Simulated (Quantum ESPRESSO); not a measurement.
**Single-point calculation, with input and output: InAs**

- system: InAs (Fm-3m, 2 atoms in the cell)
- method: Kohn-Sham DFT of a periodic cell, PBE, SG15 PBE 1.2, no spin polarisation (Quantum ESPRESSO 7.5)

The structure derives from a Materials Project entry.

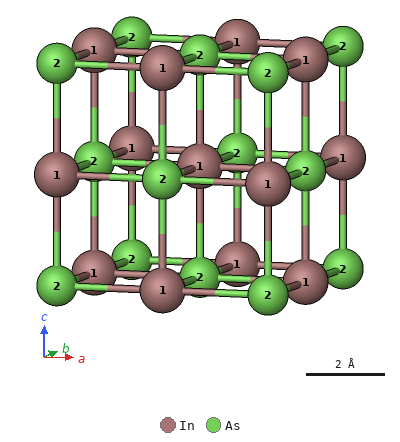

Fig. 1: The input geometry (ball-and-stick view of the cell 4 times as large as that of the calculation, set on its symmetry axes, seen slightly off an axis; atoms are numbered from 1 in the order of the input). An atom can appear more than once, as a periodic image. Near neighbours in the periodic cell (some may lie outside the picture): In has 6 As at 2.88 Å; As has 6 In at 2.88 Å.

Input:
```
&CONTROL
  calculation = 'scf'
  prefix = 'pwscf'
  outdir = './tmp'
  pseudo_dir = './pseudo'
  tprnfor = .true.
  tstress = .true.
  disk_io = 'nowf'
/
&SYSTEM
  ibrav = 0
  nat = 2
  ntyp = 2
  ecutwfc = 70
  nbnd = 15
  occupations = 'smearing'
  smearing = 'fd'
  degauss = 0.00367493
/
&ELECTRONS
  conv_thr = 4d-10
  electron_maxstep = 120
  mixing_beta = 0.5
/
ATOMIC_SPECIES
In   114.8180 In_ONCV_PBE-1.2.upf
As    74.9216 As_ONCV_PBE-1.2.upf
CELL_PARAMETERS angstrom
   0.0000000000    2.8773040000    2.8773040000
   2.8773040000    0.0000000000    2.8773040000
   2.8773040000    2.8773040000    0.0000000000
ATOMIC_POSITIONS crystal
In     0.5000000000    0.5000000000    0.5000000000
As     0.0000000000    0.0000000000    0.0000000000
K_POINTS automatic
5 5 5 0 0 0
```

Machine: 2 threads of Arm Neoverse V1, 24 GiB of memory available, shared host.

Run as:
```bash
OMP_NUM_THREADS=1 mpirun -n 2 pw.x -nk 2 -in pw.in > pw.out
```

Log:
```
This program is part of the open-source Quantum ESPRESSO suite
     for quantum simulation of materials; please cite
         "P. Giannozzi et al., J. Phys.:Condens. Matter 21 395502 (2009);
         "P. Giannozzi et al., J. Phys.:Condens. Matter 29 465901 (2017);
         "P. Giannozzi et al., J. Chem. Phys. 152 154105 (2020);
          URL
     in publications or presentations arising from this work. More details at

     Message from routine setup:
     using ibrav=0 with symmetry is DISCOURAGED, use correct ibrav instead

     K-points division:     npool     =       2
     Subspace diagonalization in iterative solution of the eigenvalue problem:
     a serial algorithm will be used

     G-vector sticks info
     --------------------
     sticks:   dense  smooth     PW     G-vecs:    dense   smooth      PW
     Sum        1147    1147    337                25509    25509    4015

     Using Slab Decomposition

     bravais-lattice index     =            0
     lattice parameter (alat)  =       7.6895  a.u.
     unit-cell volume          =     321.5021 (a.u.)^3
     number of atoms/cell      =            2
     number of atomic types    =            2
     number of electrons       =        18.00
     number of Kohn-Sham states=           15
     kinetic-energy cutoff     =      70.0000  Ry
     charge density cutoff     =     280.0000  Ry
     scf convergence threshold =      4.0E-10
     mixing beta               =       0.5000
     number of iterations used =            8  plain     mixing
     Exchange-correlation= PBE
                           (   1   4   3   4   0   0   0)

     celldm(1)=   7.689527  celldm(2)=   0.000000  celldm(3)=   0.000000
     celldm(4)=   0.000000  celldm(5)=   0.000000  celldm(6)=   0.000000

     crystal axes: (cart. coord. in units of alat)
               a(1) = (   0.000000   0.707107   0.707107 )
               a(2) = (   0.707107   0.000000   0.707107 )
               a(3) = (   0.707107   0.707107   0.000000 )

     reciprocal axes: (cart. coord. in units 2 pi/alat)
               b(1) = ( -0.707107  0.707107  0.707107 )
               b(2) = (  0.707107 -0.707107  0.707107 )
               b(3) = (  0.707107  0.707107 -0.707107 )

     PseudoPot. # 1 for In read from file:
     In_ONCV_PBE-1.2.upf
     Pseudo is Norm-conserving, Zval = 13.0
     Generated using ONCVPSP code by D. R. Hamann
     Using radial grid of  602 points,  6 beta functions with:
                l(1) =   0
                l(2) =   0
                l(3) =   1
                l(4) =   1
                l(5) =   2
                l(6) =   2

     PseudoPot. # 2 for As read from file:
     As_ONCV_PBE-1.2.upf
     Pseudo is Norm-conserving, Zval =  5.0
     Generated using ONCVPSP code by D. R. Hamann
     Using radial grid of  602 points,  6 beta functions with:
                l(1) =   0
                l(2) =   0
                l(3) =   1
                l(4) =   1
                l(5) =   2
                l(6) =   2

     atomic species   valence    mass     pseudopotential
     In               13.00   114.81800     In( 1.00)
     As                5.00    74.92160     As( 1.00)

     48 Sym. Ops., with inversion, found

   Cartesian axes

     site n.     atom                  positions (alat units)
         1        In     tau(   1) = (   0.7071068   0.7071068   0.7071068  )
         2        As     tau(   2) = (   0.0000000   0.0000000   0.0000000  )

     number of k points=    10  Fermi-Dirac smearing, width (Ry)=  0.0037
                       cart. coord. in units 2pi/alat
        k(    1) = (   0.0000000   0.0000000   0.0000000), wk =   0.0160000
        k(    2) = (   0.1414214   0.1414214  -0.1414214), wk =   0.1280000
        k(    3) = (   0.2828427   0.2828427  -0.2828427), wk =   0.1280000
        k(    4) = (   0.2828427  -0.0000000   0.0000000), wk =   0.0960000
        k(    5) = (   0.4242641   0.1414214  -0.1414214), wk =   0.3840000
        k(    6) = (  -0.1414214  -0.4242641   0.4242641), wk =   0.3840000
        k(    7) = (   0.0000000  -0.2828427   0.2828427), wk =   0.1920000
        k(    8) = (   0.5656854  -0.0000000   0.0000000), wk =   0.0960000
        k(    9) = (   0.0000000  -0.5656854   0.5656854), wk =   0.1920000
        k(   10) = (  -0.1414214  -0.4242641   0.7071068), wk =   0.3840000

     Dense  grid:    25509 G-vectors     FFT dimensions: (  45,  45,  45)

     Initial potential from superposition of free atoms

     starting charge      17.8635, renormalised to      18.0000
     Starting wfcs are random

     Self-consistent Calculation

     iteration #  1     ecut=    70.00 Ry     beta= 0.50
     Davidson diagonalization with overlap
     ethr =  1.00E-02,  avg # of iterations =  8.4

     Threshold (ethr) on eigenvalues was too large:
     Diagonalizing with lowered threshold

     Davidson diagonalization with overlap
     ethr =  4.85E-04,  avg # of iterations =  2.5

     total energy              =    -117.25543635 Ry
     estimated scf accuracy    <       0.07413958 Ry

     iteration #  2     ecut=    70.00 Ry     beta= 0.50
     Davidson diagonalization with overlap
     ethr =  4.12E-04,  avg # of iterations =  2.0

     total energy              =    -117.27451469 Ry
     estimated scf accuracy    <       0.00274525 Ry

     iteration #  3     ecut=    70.00 Ry     beta= 0.50
     Davidson diagonalization with overlap
     ethr =  1.53E-05,  avg # of iterations =  5.2

     total energy              =    -117.27486792 Ry
     estimated scf accuracy    <       0.00056160 Ry

     iteration #  4     ecut=    70.00 Ry     beta= 0.50
     Davidson diagonalization with overlap
     ethr =  3.12E-06,  avg # of iterations =  2.7

     total energy              =    -117.27489963 Ry
     estimated scf accuracy    <       0.00001675 Ry

     iteration #  5     ecut=    70.00 Ry     beta= 0.50
     Davidson diagonalization with overlap
     ethr =  9.31E-08,  avg # of iterations =  3.8

     total energy              =    -117.27490471 Ry
     estimated scf accuracy    <       0.00000082 Ry

     iteration #  6     ecut=    70.00 Ry     beta= 0.50
     Davidson diagonalization with overlap
     ethr =  4.58E-09,  avg # of iterations =  2.0

     total energy              =    -117.27490481 Ry
     estimated scf accuracy    <       0.00000008 Ry

     iteration #  7     ecut=    70.00 Ry     beta= 0.50
     Davidson diagonalization with overlap
     ethr =  4.51E-10,  avg # of iterations =  1.5

     total energy              =    -117.27490481 Ry
     estimated scf accuracy    <          3.1E-09 Ry

     iteration #  8     ecut=    70.00 Ry     beta= 0.50
     Davidson diagonalization with overlap
     ethr =  1.72E-11,  avg # of iterations =  2.7

     total energy              =    -117.27490482 Ry
     estimated scf accuracy    <          8.2E-10 Ry

     iteration #  9     ecut=    70.00 Ry     beta= 0.50
     Davidson diagonalization with overlap
     ethr =  4.56E-12,  avg # of iterations =  1.0

     End of self-consistent calculation

          k = 0.0000 0.0000 0.0000 (  3143 PWs)   bands (ev):

    -5.3577  -5.3577  -5.3388  -5.3388  -5.3388  -3.0243   8.3735   8.8835
     8.8835   8.8835  16.2377  16.2377  16.2378  16.5351  16.5351

          k = 0.1414 0.1414-0.1414 (  3161 PWs)   bands (ev):

    -5.3731  -5.3731  -5.3395  -5.3214  -5.3214  -2.6016   5.5321   8.9547
     8.9547  10.9389  14.3867  14.3928  14.3928  16.6032  17.3198

          k = 0.2828 0.2828-0.2828 (  3175 PWs)   bands (ev):

    -5.4009  -5.4009  -5.3432  -5.2900  -5.2900  -1.6054   2.9992   9.1877
     9.1877  11.2316  12.5910  12.5910  13.5279  18.6054  19.8445

          k = 0.2828-0.0000 0.0000 (  3187 PWs)   bands (ev):

    -5.4199  -5.3512  -5.3466  -5.3139  -5.3139  -2.4296   5.8963   8.0536
     8.0536  10.9323  13.4850  14.3312  16.2104  16.2104  19.3326

          k = 0.4243 0.1414-0.1414 (  3179 PWs)   bands (ev):

    -5.4718  -5.3619  -5.3485  -5.2985  -5.2842  -1.5409   3.9996   7.5696
     7.8352   9.6902  13.9251  15.1596  15.1628  16.7062  20.6577

          k =-0.1414-0.4243 0.4243 (  3181 PWs)   bands (ev):

    -5.4596  -5.3876  -5.3299  -5.3022  -5.2841  -1.0366   3.0329   6.6634
     8.4887  10.3612  13.5728  13.6375  16.3507  18.3051  19.6605

          k = 0.0000-0.2828 0.2828 (  3152 PWs)   bands (ev):

    -5.4023  -5.3912  -5.3344  -5.3102  -5.3047  -1.9309   4.3306   7.0593
     9.4083  12.0177  12.6901  12.9631  15.1554  17.4216  18.4845

          k = 0.5657-0.0000 0.0000 (  3186 PWs)   bands (ev):

    -5.5774  -5.3713  -5.3285  -5.2696  -5.2696  -0.8998   4.5902   6.7956
     7.0008   7.0008  13.0820  17.7897  17.7897  18.0182  21.4701

          k = 0.0000-0.5657 0.5657 (  3188 PWs)   bands (ev):

    -5.5665  -5.3565  -5.3460  -5.2780  -5.2682  -0.5147   4.3693   4.7110
     7.2566   8.5028  14.0944  16.4034  17.1971  18.0453  21.0768

          k =-0.1414-0.4243 0.7071 (  3199 PWs)   bands (ev):

    -5.5216  -5.3660  -5.3370  -5.3026  -5.2700  -0.7455   3.8501   5.9139
     6.2960  10.7219  13.3309  15.0948  16.8471  18.6916  19.5530

     the Fermi energy is     9.1995 ev

!    total energy              =    -117.27490482 Ry
     estimated scf accuracy    <          1.2E-10 Ry
     smearing contrib. (-TS)   =      -0.00074526 Ry
     internal energy E=F+TS    =    -117.27415956 Ry

     The total energy is F=E-TS. E is the sum of the following terms:
     one-electron contribution =     -31.51108582 Ry
     hartree contribution      =      26.19228511 Ry
     xc contribution           =     -17.13574422 Ry
     ewald contribution        =     -94.81961463 Ry

     convergence has been achieved in   9 iterations

     Forces acting on atoms (cartesian axes, Ry/au):

     atom    1 type  1   force =     0.00000000    0.00000000   -0.00000000
     atom    2 type  2   force =     0.00000000   -0.00000000   -0.00000000

     Total force =     0.000000     Total SCF correction =     0.000000

     Computing stress (Cartesian axis) and pressure

          total   stress  (Ry/bohr**3)                   (kbar)     P=        1.40
   0.00000953  -0.00000000   0.00000000            1.40       -0.00        0.00
   0.00000000   0.00000953   0.00000000            0.00        1.40        0.00
   0.00000000   0.00000000   0.00000953            0.00        0.00        1.40

=------------------------------------------------------------------------------=
   JOB DONE.
=------------------------------------------------------------------------------=
```

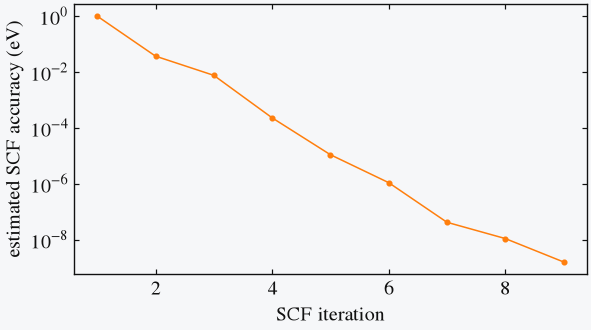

Fig. 2: Convergence of the self-consistent field: estimated SCF accuracy against the iteration. The field takes 9 iterations in all.

Key numbers:

- outcome: converged
- space group (tolerance 0.01 Å): Fm-3m (225)
- electrons treated: 18
- free energy: −1595.6064 eV
- Fermi energy: 9.199 eV
- gap on the k-point mesh: none (metallic)
- pressure: 0.14 GPa
- largest force (length of the vector): under 0.001 eV/Å
- wall time: 6.7 s (CPU time 13 s)
- peak memory: 0.14 GiB

Points of doubt noted for this run: coarse mesh.
